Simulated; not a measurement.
# V_F in CaF₂: formation energy and charge states

An F vacancy (V_F) in CaF₂ (Fm3̄m), in a supercell of 81 atoms. The energies are PBEsol results of an electronic-structure code. Formation energies are given with chemical potentials of the pure elements. For F this is the F-rich limit, where the defect costs the most; under Ca-rich conditions every energy is 5.92 eV lower. The solid line is the lowest formation energy, dotted lines continue each charge state, and the slope is the charge.

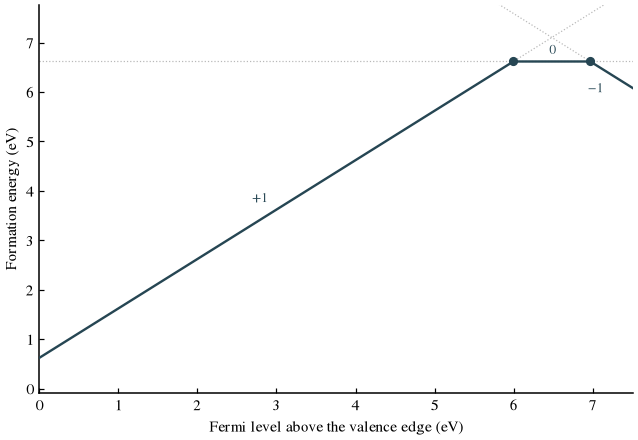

## Exercises

1. Which charge state is the lowest with the Fermi level 3.0 eV above the valence edge, and what does the defect cost there?
2. Where is the level ε(0/−1)?
3. Does it act as a donor or an acceptor when the Fermi level is in the middle of the gap?

## Answers

1. +1, at 3.62 eV.
2. 6.97 eV above the valence edge, which is 0.55 eV below the conduction edge.
3. As a donor: it is positively charged.

Charge states from +1 to −1 were run. Charged states carry corrections for the periodic images and the potential's zero, of up to 0.31 eV. PBEsol gives a gap of 7.52 eV, probably less than the measured one, and it can misplace deep levels by an eV or more.

Values given without a source come from calculations.

Measured cost of this study's runs, whether or not they are used above, all on 4 threads of Arm Neoverse V2, shared host:

| run | level | formula | atoms | charge | k-mesh | cutoff | runs | wall time |
| --- | --- | --- | --- | --- | --- | --- | --- | --- |
| SCF | PBEsol | CaF2 | 3 | 0 | 9×9×9 | 420 eV | 1 | 0.44 s |
| SCF | PBEsol | CaF2 | 81 | 0 | 1×1×1 | 420 eV | 1 | 12 s |
| relaxation of atoms | PBEsol | CaF2 | 81 | 0 | 1×1×1 | 420 eV | 2 | 17 to 78 s each |
| relaxation of atoms | PBEsol | Ca27F53 | 80 | -1 | 1×1×1 | 420 eV | 1 | 100 s |
| relaxation of atoms | PBEsol, spin-polarised | Ca27F53 | 80 | 0 | 1×1×1 | 420 eV | 1 | 3 min |
| relaxation of atoms | PBEsol | Ca27F53 | 80 | +1 | 1×1×1 | 420 eV | 1 | 95 s |
| relaxation of atoms | PBEsol | CaF2 | 3 in the unit cell | 0 | 1×1×1 | 420 eV | 1 | 26 s |
| SCF and bands | PBEsol | CaF2 | 3 | 0 | 9×9×9 | 420 eV | 2 | 0.88 to 0.96 s each |
| SCF, from a saved state | PBEsol | Ca27F53 | 80 | -1 | 2×2×2 | 420 eV | 1 | 3.2 min |
| SCF, from a saved state | PBEsol, spin-polarised | Ca27F53 | 80 | 0 | 2×2×2 | 420 eV | 2 | 6 to 6.2 min each |
| SCF and fields at the nuclei, from a saved state | PBEsol, spin-polarised | Ca27F53 | 80 | 0 | 2×2×2 | 420 eV | 1 | 5.5 min |
| SCF, from a saved state | PBEsol | Ca27F53 | 80 | +1 | 2×2×2 | 420 eV | 1 | 2.4 min |
| SCF | PBEsol | CaF2 | 81 | 0 | 2×2×2 | 420 eV | 1 | 39 s |
| place-levels (post-processing) | PBEsol | Ca27F53 | 80 | 0 | – | – | 1 | 0.37 s |

Each time is that of one step. Some steps read the files of earlier runs, which need not all be listed here.
